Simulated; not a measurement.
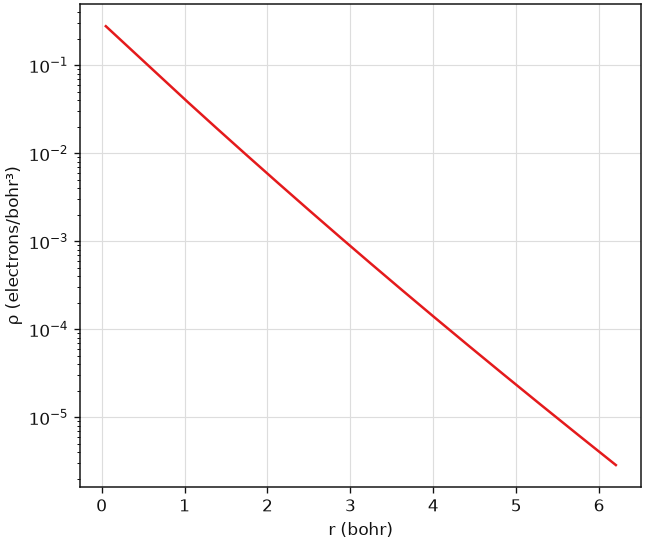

System: a free H atom, configuration 1s1 (high spin). Level of theory: scalar-relativistic Kohn-Sham, AM05, spin-polarised, spherical densities, point nucleus. Computed with the in-house radial solver.

```
Z 1
configuration 1s1
relativity scalar-relativistic
functional am05,am05
spin polarised
nucleus point
c 137.035999084
```

Launched within a batch that task.json describes:
```bash
python run_ks.py task.json out
```

The plot shows the electron density ρ(r) on a logarithmic scale.

> What does the plot show?

The density falls from 0.28 electrons/bohr³ at the inner end (r = 0.050 bohr) to 0.001 at r = 2.93 bohr, a common measure of the size of an atom or ion. The highest occupied orbital, 1s up (⟨r⟩ = 1.56 bohr, −7.33 eV), is also the most diffuse and sets the fall-off far out: over the last part drawn ln ρ falls by 1.7 per bohr, against 2√(−2ε) = 1.5 for the pure exponential.

The run behind this took 0.06 s (wall time) on one thread of Arm Neoverse N1. The host was shared, so the time is rough.
